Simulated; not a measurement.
## Optical spectrum of MgI2, level by level

Aim: to see which settings the spectrum of MgI2 depends on, and what each costs. The cell comes from an older database entry, whose edges can differ from later determinations, mostly by under a per cent.

Program: an electronic-structure code. Level of theory: DFT, PBE, plane-wave PAW, default files, scalar-relativistic, independent-particle optical response without local fields. Results are calculated unless marked as measured.

The database entry behind the starting cell has ideal inner coordinates that were not refined, so it need not match the best structure at ambient conditions.

### Step 1. Set-up

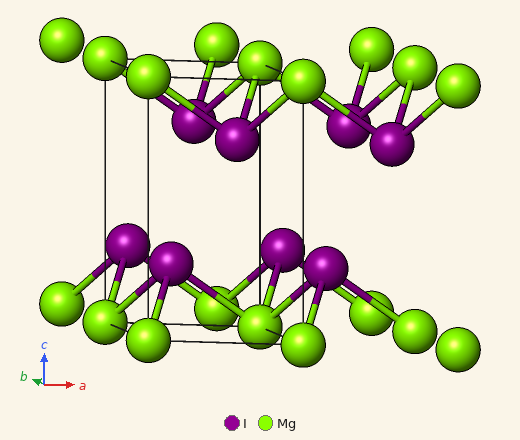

The starting structure, seen slightly off an axis (iodine purple, magnesium green). 2×2×1 cells are drawn. Bonds to atoms that aren't drawn are left out. Some periodic images of atoms are drawn too.

### Step 2. Spectrum

With the density converged, the vertical transitions are summed over the zone.

File input.yaml:

```yaml
crystal:
  lattice:
    - [4.14, 0.0, 0.0]
    - [-2.07, 3.5853451717, 0.0]
    - [0.0, 0.0, 6.88]
  atoms:
    - { symbol: I, position: [0.6666666667, 0.3333333333, 0.75] }
    - { symbol: I, position: [0.3333333333, 0.6666666667, 0.25] }
    - { symbol: Mg, position: [0.0, 0.0, 0.0] }
kpoints:
  mp_grid: { grid: [6, 6, 4] }
scf:
  occupations: { method: fixed }
hamiltonian:
  xc: pbe
  pseudopotentials: { kind: paw }
output:
  optics:
    e_range: [0, 20]
    de: 0.05
    sigma: 0.15
    nscf_kmesh: { grid: [9, 9, 4] }
    bands: { spectra_wanted_up_to: 20 }
```

Run with:

```console
> dft run input.yaml --threads 4 --pin off --max-ram 8192MiB --backend cpu --events-out ev --progress --plain --runs-dir out
```

Numbers of over 12 decimals in the logs are rounded to 6 here.

The program printed:

```text
[...]
Crystal: 3 atoms, lattice volume = 102.122 Å³
Basis set: ecut = 420 eV, 1979 PW (Γ)
Bands: 27, of which v1, the nominal top of the filled ones, is band 22 counted from 1 (21 counted from 0)
[...]
Space group: P-3m1 (ITA 164), of the structure as read, at distance tolerance 4.7e-5 Å
k-points: 24 of 144
[...]
preconditioner: auto → Resta (q_TF=auto, 2.371 Å⁻¹)  ε∞=3.1  [insulator: Δε(μ)=3.481 eV  Ē_g=10.125 eV  n_scr=22 (ndim 8)  ℏωp=14.7 eV  f_vac=0.077  ε∞_Penn≈3.1]
[...]
SCF 1 converged in 10 iterations: F = -16952.764584 eV  dr2 = 8.61e-13
[...]
SCF converged after 10 iterations
Free energy (F): -16952.764584 eV
[...]
Fermi energy:    4.966308 eV
[...]
(head of the table of spectra)
# eps_inf(xx yy zz) = 5.032992 5.032992 4.931902
# eps_inf_bands = all
# eps_inf_summed_bands(xx yy zz) = 4.997939 4.997939 4.897061
# eps_inf_completed(xx yy zz) = 5.032992 5.032992 4.931902
# k_sum = mesh_cells
# eps2_relative_error = 0.0013
# eps_inf_relative_error = 0.0038
# f_sum_n_eff(xx yy zz) = 28.813373 28.813373 28.831339 of n_electrons = 44.000000
# f_sum_n_eff_momentum_only(xx yy zz) = 15.617168 15.617168 15.604046
# n_bands = 69
# n_bands_set_by = photon_energy
# valid_up_to_ev = 28.634603
# evaluated_top_ev = 106.500000
# all_electron_strengths = true
# band_completion = completed
# lanczos_steps = 6
# wanted_up_to_ev = 20.000000
# change_inside_cells = 0.0007 (estimated)
```

The job ended after 39 s (4 threads of Arm Neoverse V1, shared host; peak memory 1.3 GiB; 2.5 min of CPU time).

Read-outs, printed or worked out from the files:

| Property | Result |
| --- | --- |
| electronic dielectric constant ε∞, mean over x, y and z (by symmetry where fewer were run) | 4.999 |
| absorption onset, first axis (α over 10⁴ cm⁻¹, or the direct gap if that lies higher) | 3.642 eV |
| main peak of Im epsilon, first axis | 7.083 eV |
| centre of weight of the strongest loss peak in the window | 16.67 eV |
| photocurrent from vertical transitions in a film 500 nm thick on a perfect mirror (two passes), AM1.5G, no front reflection, all carriers collected | 0.2164 mA/cm² |
| least direct gap on the mesh | 3.642 eV |
| bands summed | 69 |
| spectra valid up to | 28.63 eV |
| program's estimate of the k-sum error in Im epsilon | 0.13 % |
| electrons in the f-sum | 28.81 |

Table of Im ε by photon energy; read off at these points:

```csv
photon energy (eV),E ∥ x or y,E ∥ z
3.0,0,0
4.0,0.929,0.667
5.0,8.34,4.69
5.2,8.56,3.97
5.6,8.81,5.45
6.0,8.26,12.3
6.2,8.89,12.8
7.0,9.68,8.56
8.0,6.80,7.62
9.0,2.63,2.25
10.0,2.26,2.07
11.0,1.47,1.36
12.0,1.01,0.985
13.0,0.747,0.866
14.0,0.545,0.674
15.0,0.593,0.502
16.0,0.419,0.418
17.0,0.328,0.356
18.0,0.326,0.307
19.0,0.237,0.266
20.0,0.193,0.205
```

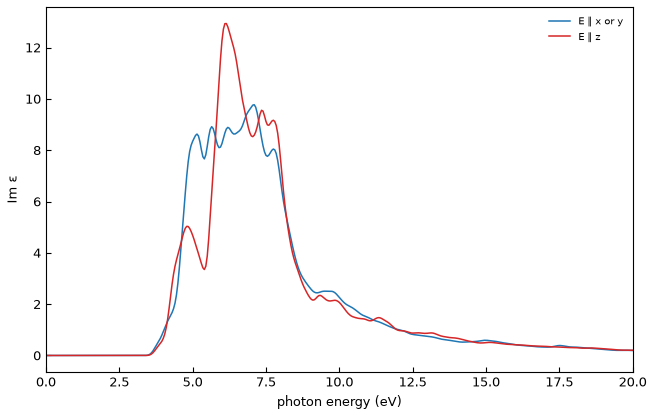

Im ε against photon energy.

The Im ε (E ∥ x or y) has its highest peak at 7.1 eV. 

### Step 3. Spin-orbit coupling

Does spin-orbit coupling matter here? It needs spinor wave functions, so it costs several times more.

This step: DFT, PBE, plane-wave PAW, default files, with spin-orbit coupling, independent-particle optical response without local fields.

Changes to input.yaml since step 2:

```diff
@@ -15,3 +15,6 @@
   xc: pbe
-  pseudopotentials: { kind: paw }
+  pseudopotentials: { kind: paw_fr }
+magnetization:
+  noncollinear: true
+  spin_orbit: true
 output:
```

The program printed:

```text
[...]
Crystal: 3 atoms, lattice volume = 102.122 Å³
Basis set: ecut = 420 eV, 1979 PW (Γ)
Bands: 54, of which v1, the nominal top of the filled ones, is band 44 counted from 1 (43 counted from 0)
[...]
k-points: 24 of 144
[...]
SCF 1 converged in 12 iterations: F = -16958.876618 eV  dr2 = 4.78e-12
[...]
SCF converged after 12 iterations
Magnetization: |M| = 0.0000 μB,  M = (+0.0000, +0.0000, +0.0000) μB
[...]
Free energy (F): -16958.876618 eV
[...]
Fermi energy:    5.326591 eV
[...]
(head of the table of spectra)
# eps_inf(xx yy zz) = 5.072773 5.072773 4.959581
# eps_inf_bands = all
# eps_inf_summed_bands(xx yy zz) = 5.036968 5.036968 4.924001
# eps_inf_completed(xx yy zz) = 5.072773 5.072773 4.959581
# k_sum = mesh_cells
# eps2_relative_error = 0.0012
# eps_inf_relative_error = 0.0038
# f_sum_n_eff(xx yy zz) = 28.594582 28.594582 28.611249 of n_electrons = 44.000000
# f_sum_n_eff_momentum_only(xx yy zz) = 15.582080 15.582080 15.570571
# n_bands = 137
# n_bands_set_by = photon_energy
# valid_up_to_ev = 28.498178
# evaluated_top_ev = 106.500000
# all_electron_strengths = true
# band_completion = completed
# lanczos_steps = 6
# wanted_up_to_ev = 20.000000
# change_inside_cells = 0.0007 (estimated)
```

Elapsed: 7.4 min, on 4 threads; peak memory 3.1 GiB; 28 min of CPU time.

This step gave:

```
electronic dielectric constant ε∞, mean over x, y and z (by symmetry where fewer were run)                                                          : 5.035
absorption onset, first axis (α over 10⁴ cm⁻¹, or the direct gap if that lies higher)                                                               : 3.320 eV
main peak of Im epsilon, first axis                                                                                                                 : 6.625 eV
photocurrent from vertical transitions in a film 500 nm thick on a perfect mirror (two passes), AM1.5G, no front reflection, all carriers collected : 0.7391 mA/cm²
least direct gap on the mesh                                                                                                                        : 3.289 eV
bands summed                                                                                                                                        : 137
spectra valid up to                                                                                                                                 : 28.50 eV
program's estimate of the k-sum error in Im epsilon                                                                                                 : 0.12 %
electrons in the f-sum                                                                                                                              : 28.59
```

The Im ε, E ∥ x or y has structure finer than the step of the table below, so its rows give means over 1 eV, whole bins alone (the curve runs from 0 to 20 eV). Peaks (eV: height): base run 7.1: 9.77; spin-orbit coupling 5.2: 8.60, 6.6: 9.23.

The runs together, line E ∥ x or y. The Im ε, E ∥ x or y by photon energy; means over each step:

```csv
photon energy (eV),base run,spin-orbit coupling
2,0,0
3,0.00113,0.0641
4,1.02,1.59
5,7.14,7.22
6,8.58,8.25
7,9.07,8.86
8,6.46,5.96
9,2.80,3.07
10,2.23,2.22
11,1.49,1.52
12,1.02,1.04
13,0.740,0.744
14,0.559,0.573
15,0.561,0.564
16,0.429,0.435
17,0.346,0.340
18,0.330,0.340
19,0.238,0.248
```

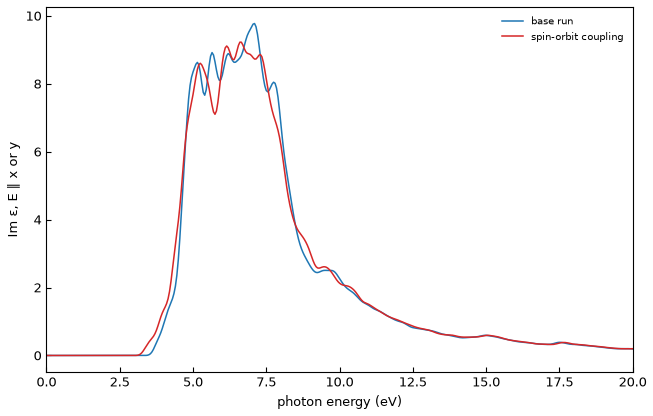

Im ε, E ∥ x or y, plotted against photon energy.

ε∞ goes from 5.00 to 5.04, the least direct gap goes from 3.64 to 3.29 eV, the onset goes from 3.64 to 3.32 eV and the main peak goes from 7.08 to 6.62 eV, at 11 times the base run's time.

### Step 4. Summary of results

```yaml
electronic_dielectric_constant_eps_infinity_mean_over_x_y_and_z_by_symmetry_where_fewer_were_run_independent_particles: 5.00
absorption_onset_first_axis_alpha_over_1e4_cm_minus1_or_the_direct_gap_if_that_lies_higher: 3.64 eV
main_peak_of_im_epsilon_first_axis: 7.08 eV
centre_of_weight_of_the_strongest_loss_peak_in_the_window_first_axis: 16.7 eV
photocurrent_from_vertical_transitions_in_a_film_500_nm_thick_on_a_perfect_mirror_two_passes_am1p5g_no_front_reflection_all_carriers_collected: 0.216 mA/cm²
```

**Reading.** ε∞ changes by under 1 % in “spin-orbit coupling”. Absorption passes 10⁴ cm⁻¹ from the direct gap on, 3.64 eV, in the ultraviolet, so the visible is passed. Excitons and phonon-assisted transitions are missing, and so are local fields; PBE gaps are as a rule too small, which pulls the onset down and ε∞ up. In the base run ε includes the program's bounded estimate of what the bands above those summed add. Spin-orbit coupling is left out of the base run although heavy atoms are present.

[Logs are printed without paths, hosts, clocks, repeated set-up lines and the standing remarks that a program may print on its own settings, such as how far it seeks lower states.]

[Hosts, paths, dates, database ids (printed as entryN), source tags and the programs' standing remarks are cut or masked in the printed files.]
